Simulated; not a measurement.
# The substitutional impurity Pt_Th in ThBr4 (I4_1/amd) at charge −1, part 2 of 2

One charge state (−1) of a substitutional impurity in ThBr4 (I4_1/amd), run in a cell of 80 host atoms with 1 Th taken out and 1 Pt put in.

Plane-wave PAW DFT, PBEsol; relaxation and single points of a defect supercell at fixed charge in a uniform background.

So far: Starting point; Relaxation, PBEsol.

**2. Relaxation, PBEsol (continued)**

Level of this step: plane-wave PAW DFT, PBEsol; relaxation of all atoms of a supercell at fixed charge in a uniform background; PAW set soft_1.

Relaxation path:

| step | energy less that of the first step (eV) | largest force component (eV/Å) |
| --- | --- | --- |
| 1 | 0.0000 | 1.3662 |
| 2 | -1.6244 | 1.1510 |
| 3 | -2.3656 | 0.6410 |
| 4 | -2.6327 | 0.4195 |
| 5 | -2.6626 | 0.2010 |
| 6 | -2.7215 | 0.1885 |
| 7 | -2.7552 | 0.1817 |
| 8 | -2.7696 | 0.0972 |
| 9 | -2.7830 | 0.0856 |
| 10 | -2.7882 | 0.0643 |
| 11 | -2.7938 | 0.0431 |
| 12 | -2.7956 | 0.0606 |
| 13 | -2.7947 | 0.0779 |
| 14 | -2.7954 | 0.0636 |
| 15 | -2.7969 | 0.0168 |
| 16 | -2.7974 | 0.0277 |
| 17 | -2.7976 | 0.0090 |

Relaxation steps 13, 14 were tried and not accepted.

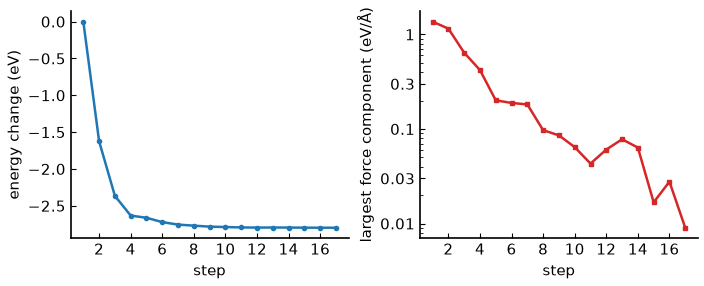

Energy and largest force along the relaxation.

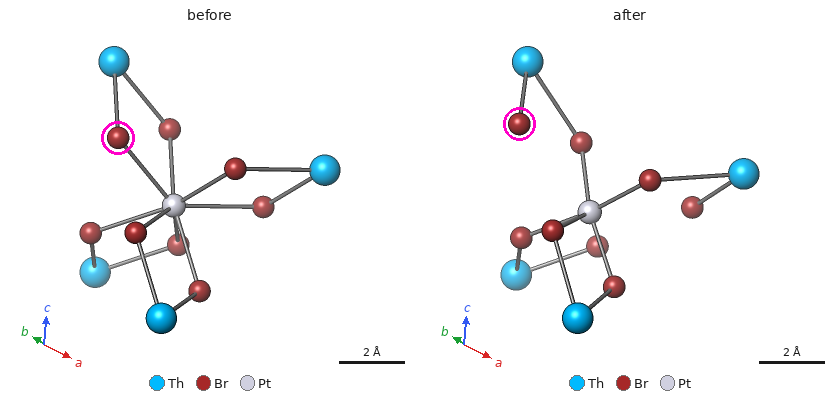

Before and after: the atoms that start within 5 Å of the centre. Br14, which moves most, is ringed if it is among them.

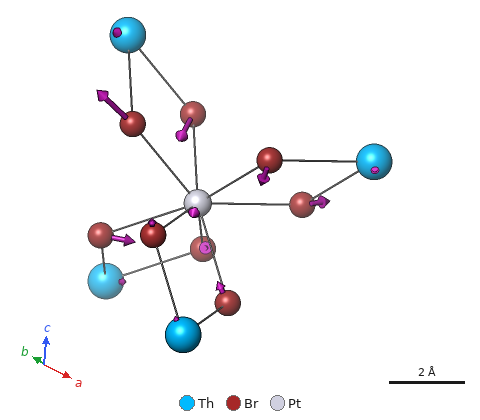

Displacements in the relaxation from the typed sites near the centre, exaggerated, the mean shift taken out; the longest in the cell stands for 0.82 Å.

The atoms that moved most (Å, from the sites as typed, ahead of the random displacement, the mean shift of all atoms taken out):

| atom | dx | dy | dz | length |
| --- | --- | --- | --- | --- |
| Br14 | 0.332 | -0.024 | -0.749 | 0.820 |
| Br75 | -0.553 | 0.007 | -0.509 | 0.752 |
| Br67 | 0.198 | -0.177 | 0.390 | 0.472 |
| Br9 | -0.160 | 0.329 | 0.225 | 0.429 |
| Br76 | 0.091 | 0.164 | 0.381 | 0.425 |
| Br53 | -0.152 | -0.317 | 0.219 | 0.414 |
| Br19 | 0.376 | 0.060 | -0.103 | 0.394 |
| Br13 | 0.371 | -0.064 | -0.105 | 0.391 |

The largest force component ends at 0.0090 eV/Å, within the tolerance of 0.02 eV/Å. The energy fell by 2.80 eV, counted from the randomly displaced start.

Neighbours of Pt72 at the end:

| atom | distance (Å) |
| --- | --- |
| Br75 | 2.466 |
| Br48 | 2.482 |
| Br9 | 2.487 |
| Br53 | 2.488 |
| Br10 | 2.718 |
| Br76 | 3.624 |
| Br67 | 3.654 |
| Br14 | 3.844 |

**3. Single point on the relaxed structure**

The energy is taken again at one point at (¼, ¼, ¼), on the same structure. This run also reports how far each state near the gap is spread, and the spin density at the nuclei.

The sampling is now one point at (¼, ¼, ¼).

qm1_M1.semi/input.yaml

```yaml
crystal:
  checkpoint: "../qm1_M1.relax.run"
  host: checkpoint
total_charge: -1
basis:
  ecutwfc: 420
  xc_grid: 2
hamiltonian:
  xc: pbesol
  pseudopotentials: { kind: paw, paw: { folder: soft_1 }, xc_functional: pbe }
kpoints:
  mp_grid: { grid: [1, 1, 1], shift: [0.25, 0.25, 0.25] }
magnetization:
  spin_polarized: true
  initial_magnetization: 1
  spin_locking: { lock_magnetization: hard }
scf:
  occupations: { method: fermi_dirac, width: 0.01 }
  max_iter: 60
output:
  forces: true
  charged_corrections:
    epsilon: [4.85, 4.85, 4.38]
    static_epsilon: [12.45, 12.45, 7.43]
    defect_position: [0.5, 0.5, 0.5]
  eigenvalues: true
  eigenstates: { localisation: true }
  populations: true
  efg: {}
  write_density: true
  write_potential: true
  volumetric_format: npy
checkpoint:
  read: "../qm1_M1.relax.run"
  write: "../qm1_M1.semi.run"
  compress: false
  write_wavefunctions: false
  write_every: 100000
```

Launch:

```console
$ dft run input.yaml --threads 4 --pin off --max-ram 17899MiB --backend cpu --events-out ev --progress --plain --runs-dir out
```

Numbers of over 12 decimals in the logs are rounded to 6 here.

The log of the run:

```text
[...]
crystal.checkpoint: the structure is that of <dir>, a `relax` run, at its step 17: its result, under pbesol at a charge of -1 e; 80 atoms read, 0 with a starting moment; crystal.structure_sha256 for this input is
Th: projections on atomic orbitals take those of the free atom [Xe 4f14 5d10] 5f0 6s2 6p6 6d2 7s2, of charge +0.00 (hamiltonian.pseudopotentials.projection_atoms); [...]
Pt, Th: output.efg is read without spin–orbit coupling, which moves field gradients at and beside such atoms by some per cent and up to a factor of two; PAW files take it under magnetization.noncollinear and magnetization.spin_orbit
[...]
Crystal: 80 atoms, lattice volume = 2517.505 Å³
Basis set: ecut = 420 eV, 49135 PW (Γ), exchange–correlation on 200×200×200 points (8 copies of the dense FFT grid, shifted against one another)
Bands: 404, of which v1, the nominal top of the filled ones, is band 324 counted from 1 (323 counted from 0)
Symmetry: 1 space group operations
[...]
k-points: 1
[...]
Stability of the state it starts from, as read at its close in the collinear treatment: not read negative (Ritz values of 1 − χ₀K, real part plus size of imaginary part, from 1.0 to 1.3, by its mixing steps under no symmetry); [...]
Starting moments: Σ|m| = 1 μB on 80 of 80 sites; this step starts from the density that it was given
[...]
iter 1 solved again at ethr=7.25e-7 eV; its pass at ethr=3.10e-3 eV (dr2=4.69e-3 eV) is discarded
[...]
SCF iter   7: F=-383569.148545 eV  HF=-383569.148545 eV  |F-HF|=1.51e-8  |Δ(HF+E_count)|=   3.31e-7  Δρ=4.90e-7 (↑4.78e-7 ↓4.90e-7)  dr2=5.28e-8  dr2_m=1.57e-10  M=1.000 μB ∫|m|=1.073 μB  ethr=1.55e-11  ⟨swp⟩=16.5  Hψ=5677  notcnv=0
SCF 1 converged in 7 iterations: F = -383569.148545 eV  dr2 = 5.28e-8
[...]
SCF converged after 7 iterations
[...]
Magnetization: 1.0000 μB (324.0000 up, 323.0000 down)
Absolute magnetization: 1.0667 μB (∫|ρ↑−ρ↓|, with the PAW one-centre terms)
[...]
Per-site moments (μB) at R_I (Å): [(0.000882297, 1.179599), (0.000239094, 1.171462), (0.000344662, 1.208312), [... 77 left out ...]
Free energy (F): -383569.148545 eV
[...]
Internal energy: -383569.148545 eV  (E = F + TS)
E sigma→0 (E₀):  -383569.148545 eV
Fermi energy:    5.143976 (↑ 5.600583, ↓ 4.956169) eV
[...]
--- Forces (eV/Å), atoms counted from 1 ---
  atom   1  Th     0.03647365     0.00429389     0.00903275
  atom   2  Th     0.00484576     0.00514469    -0.00472474
  [... 6 atoms left out ...]
  atom   9  Br     0.01260171    -0.07359303     0.01571546
  atom  10  Br    -0.02018208     0.00032283    -0.01932729
  [... 3 atoms left out ...]
  atom  14  Br    -0.01938649     0.00158914     0.00911233
  [... 33 atoms left out ...]
  atom  48  Br    -0.04741517    -0.00440689    -0.01171047
  [... 4 atoms left out ...]
  atom  53  Br     0.00968010     0.06640552     0.00588733
  [... 13 atoms left out ...]
  atom  67  Br    -0.00395457     0.01959551     0.00124131
  [... 4 atoms left out ...]
  atom  72  Pt    -0.01620830     0.00643843     0.03208697
  [... 2 atoms left out ...]
  atom  75  Br     0.06975742    -0.00271841    -0.00862397
  atom  76  Br     0.00130015    -0.03175511     0.00030133
  [... 4 atoms left out ...]
  max |Σ_I F_I| component: 3.07e-5 eV/Å
--- PAW observables at the nuclei: V_zz in 10²¹ V/m², potentials from the cell's mean, atoms counted from 1 ---
  atom   1  Th V_zz =   +17.102162   η = 0.0993   by run symmetry: allowed
            electrostatic potential = -20444.101488 V   contact ρ = 40617902.389687 e/Å³   contact ρ_s (e/Å³): all electrons -0.237757, valence -0.212371
  [... 14 lines on atoms farther from the defect left out ...]
  atom   9  Br V_zz =   +49.534399   η = 0.3303   by run symmetry: allowed
[...]
atom  10  Br V_zz =   +33.484902   η = 0.4962   by run symmetry: allowed
[...]
atom  14  Br V_zz =    +6.031378   η = 0.8759   by run symmetry: allowed
[...]
atom  48  Br V_zz =   +43.600006   η = 0.5685   by run symmetry: allowed
[...]
atom  53  Br V_zz =   +49.363397   η = 0.3300   by run symmetry: allowed
[...]
atom  67  Br V_zz =    +4.867884   η = 0.5527   by run symmetry: allowed
[...]
atom  72  Pt V_zz =    -6.959206   η = 0.9098   by run symmetry: allowed
[...]
atom  75  Br V_zz =   +46.464837   η = 0.5202   by run symmetry: allowed
[...]
atom  76  Br V_zz =    +4.871000   η = 0.4601   by run symmetry: allowed
[...]
F Makov-Payne    = n/a  (the rows are of the electrons' constant alone; dft place-levels tells what screens the charge)
[...]
--- Band table (eV) ---
[...]
--- Löwdin populations: 80 sites ---
  site symbol       q [e]    m [muB]
     0     Th     11.4948     0.0028
     1     Th     11.5039     0.0005
  [... 6 atoms left out ...]
     8     Br      7.1518     0.0073
     9     Br      7.0919     0.3035
  [... 3 atoms left out ...]
    13     Br      7.1412     0.0096
  [... 33 atoms left out ...]
    47     Br      7.0964     0.0910
  [... 4 atoms left out ...]
    52     Br      7.1498     0.0079
  [... 13 atoms left out ...]
    66     Br      7.1392     0.0179
  [... 4 atoms left out ...]
    71     Pt     17.4189     0.4393
  [... 2 atoms left out ...]
    74     Br      7.1529     0.0373
    75     Br      7.1402     0.0205
  [... 4 atoms left out ...]
  spilling = 0.003285 (of n_electrons = 647.000000)
```

The job ended after 3.7 min (4 threads of Arm Neoverse V2, shared host; peak memory 9 GiB; 15 min of CPU time).

The column dr2 measures how far the density is from self-consistency, as an energy; F and HF (Harris–Foulkes) agree once it is small.

Under PBEsol at one point at (¼, ¼, ¼) the largest force component on this structure is 0.07 eV/Å.

From eigenstates.tsv, first k-point; energies on the run's zero. The participation number counts the atoms that a state is spread over, of 80; bands count from 0.

| spin | band | energy (eV) | occupation | participation | largest share on | share |
| --- | --- | --- | --- | --- | --- | --- |
| down | 317 | 4.238 | 1.00 | 39.8 | Pt72 | 0.07 |
| down | 318 | 4.290 | 1.00 | 29.7 | Pt72 | 0.09 |
| down | 319 | 4.400 | 1.00 | 6.6 | Br14 | 0.36 |
| down | 320 | 4.430 | 1.00 | 9.2 | Pt72 | 0.24 |
| down | 321 | 4.499 | 1.00 | 8.2 | Br67 | 0.19 |
| down | 322 | 4.521 | 1.00 | 13.7 | Pt72 | 0.16 |
| down | 323 | 5.390 | 0.00 | 3.7 | Pt72 | 0.43 |
| down | 324 | 6.396 | 0.00 | 5.3 | Pt72 | 0.36 |
| down | 325 | 7.442 | 0.00 | 13.0 | Th42 | 0.17 |
| down | 326 | 7.444 | 0.00 | 12.4 | Th42 | 0.19 |
| down | 327 | 7.454 | 0.00 | 11.9 | Th42 | 0.19 |
| up | 318 | 4.271 | 1.00 | 31.8 | Br37 | 0.07 |
| up | 319 | 4.354 | 1.00 | 9.4 | Br14 | 0.29 |
| up | 320 | 4.379 | 1.00 | 9.5 | Pt72 | 0.23 |
| up | 321 | 4.471 | 1.00 | 10.2 | Br67 | 0.17 |
| up | 322 | 4.485 | 1.00 | 13.6 | Br67 | 0.13 |
| up | 323 | 4.897 | 1.00 | 5.2 | Pt72 | 0.34 |
| up | 324 | 6.304 | 0.00 | 5.3 | Pt72 | 0.36 |
| up | 325 | 7.441 | 0.00 | 13.4 | Th42 | 0.16 |
| up | 326 | 7.443 | 0.00 | 12.0 | Th42 | 0.19 |
| up | 327 | 7.454 | 0.00 | 11.9 | Th42 | 0.19 |
| up | 328 | 7.468 | 0.00 | 17.3 | Th12 | 0.12 |

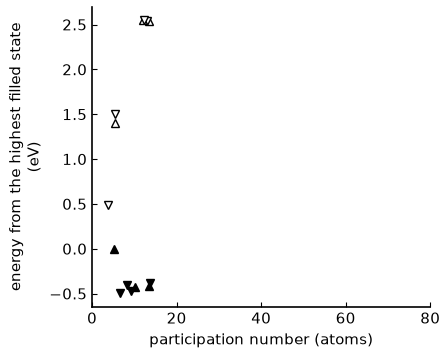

States next to the filling edge at the first k-point: energy against spread. Filled marks are occupied, open marks empty; triangles up and down are the spins.

Under PBEsol at one point at (¼, ¼, ¼), the highest filled state is spin up, spread over 5 of 80 atoms, and the lowest empty one, 0.49 eV above it, is spin down, spread over 4 of 80 atoms.

Valence electrons by atom (Löwdin), nearest atoms first, with the excess over far atoms of the same element, which can also hold differences between inequivalent host sites (the log counts sites from 0):

| atom | distance from the centre (Å) | electrons | excess |
| --- | --- | --- | --- |
| Pt72 | 0.27 | 17.419 | - |
| Br75 | 2.25 | 7.153 | 0.050 |
| Br9 | 2.50 | 7.152 | 0.049 |
| Br53 | 2.52 | 7.150 | 0.047 |
| Br48 | 2.65 | 7.096 | -0.007 |
| Br10 | 2.96 | 7.092 | -0.011 |
| Br76 | 3.48 | 7.140 | 0.037 |
| Br67 | 3.49 | 7.139 | 0.036 |

The largest moments in the atoms' spheres: Pt72 0.39, Br10 0.22, Br48 0.06, Br75 0.03, Br76 0.02, Br67 0.01 μB.

Isotropic hyperfine couplings from the contact spin densities (Fermi contact term with core polarisation, no dipolar part), the largest:

| atom | isotope | distance from the centre (Å) | contact spin density (e/Å³) | A (MHz) |
| --- | --- | --- | --- | --- |
| Pt72 | 195Pt | 0.27 | 8.78 | 1269.5 |
| Br10 | 79Br | 2.96 | 1.07 | 178.4 |
| Br48 | 79Br | 2.65 | 0.182 | 30.3 |
| Br7 | 79Br | 5.66 | 0.0939 | 15.6 |
| Br53 | 79Br | 2.52 | 0.0917 | 15.3 |
| Br9 | 79Br | 2.50 | 0.0879 | 14.6 |
| Br16 | 79Br | 5.65 | 0.0839 | 14.0 |
| Br76 | 79Br | 3.48 | 0.0534 | 8.9 |
| Br67 | 79Br | 3.49 | 0.0441 | 7.3 |
| Br23 | 79Br | 6.50 | 0.0346 | 5.8 |

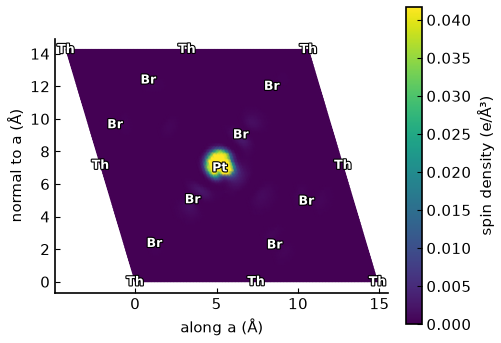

Spin density in the ac plane at fractional y = 0.500, through the centre, with atoms of Br and Th and Pt within 0.45 Å of it.

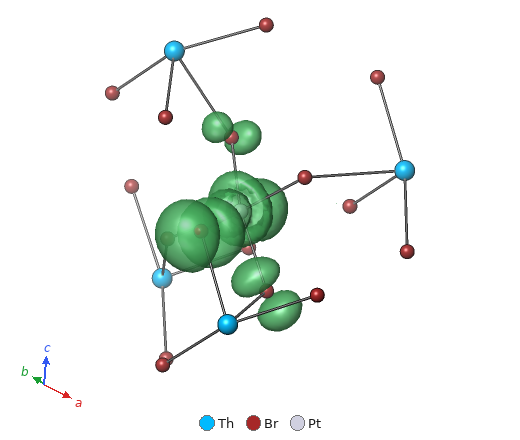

Surface of spin density = 0.012 e/Å³, which holds about 70 % of the integral of its size. Atoms within 5.5 Å of the centre are drawn.

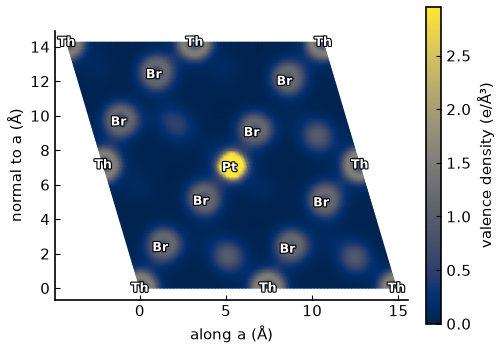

Valence density in the ac plane at fractional y = 0.500, through the centre, with atoms of Br and Th and Pt within 0.45 Å of it. It is the smooth field of the valence electrons, not physical close to the nuclei.

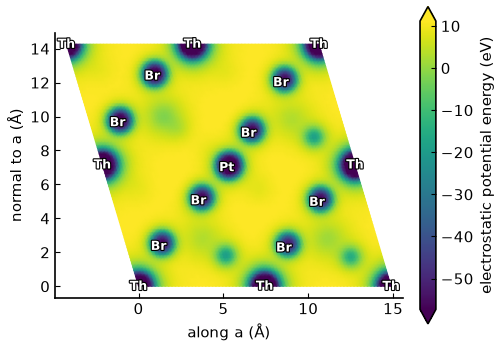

Electrostatic potential energy in the ac plane at fractional y = 0.500, through the centre, with atoms of Br and Th and Pt within 0.45 Å of it. With pseudopotentials it is smooth inside the atoms' cores, unlike the true potential.

From the caveats of place-levels on the PBEsol run of this state at one point at (¼, ¼, ¼), each cut to its opening words:

- charge −1 (1 μB): how wide its charge is, is not read beside other atoms or cores, and a band state would take no correction
- charge −1 (1 μB): its alignment with the host at atomic sites is doubtful: the mean over the far sites moves by +0.0640 eV from their farther parts to their nearer, more than [...]
- charge −1 (1 μB): its displacements don't fall off away from the defect: farther atoms stand 0.056 Å off the host's places

**4. Summary of results**

```
charge                                                                 : −1
total moment                                                           : 1.00 μB, locked in the input
energy gained in the first finished relaxation of this state as set up : 2.80 eV, from the randomly displaced start
largest displacement from the ideal sites                              : 0.82 Å
neighbours of Pt72                                                     : Br 2.47, Br 2.48, Br 2.49, Br 2.49, Br 2.72, Br 3.62, Br 3.65 Å
correction by place-levels, image charge and alignment (PBEsol)        : 0.25 eV
move of Pt72 off its site                                              : 0.26 Å
highest filled state at the first k-point                              : spin up, spread over 5 of 80 atoms
lowest empty state at the first k-point                                : 0.49 eV above it, spin down, spread over 4 of 80 atoms
largest moment in an atom's sphere                                     : 0.39 μB on Pt72, 0.3 Å from the centre
largest contact hyperfine coupling                                     : 1269 MHz (195Pt, Pt72)
```

At charge −1 the cell relaxes by 2.80 eV from its start (a figure that depends in part on that start) in its first finished relaxation; after the last one (PBEsol) atoms stand up to 0.82 Å from the ideal sites; at the first k-point the highest filled state is spread over 5 of 80 atoms and the lowest empty one lies 0.49 eV above it. place-levels (PBEsol) holds charge −1 at 1 μB, and puts (0/−1) at 0.98 eV and (−1/−2) at 1.13 eV above the valence top, with a gap of 2.91 eV. The energy fell by 2.798 eV from the randomly displaced start; against the sites as typed, Br14 ends farthest off, by 0.82 Å, once the mean shift is taken out. What this leaves open: one k-point off the zone centre stands for the whole zone; PBEsol makes the gap too small and tends to spread out bound carriers; spin–orbit coupling, which can matter with heavy atoms, is left out.

[Logs are printed without paths, hosts, clocks, repeated set-up lines and the standing remarks that a program may print on its own settings, such as how far it seeks lower states.]

[Hosts, paths, dates, database ids (printed as entryN), source tags and the programs' standing remarks are cut or masked in the printed files.]

[A defect's name tells the site on which it was built; relaxed atoms can leave that site.]

[For some hosts the program warned that the k-mesh of the response run may be too coarse for force constants and the static dielectric constant; such warnings are not shown here.]
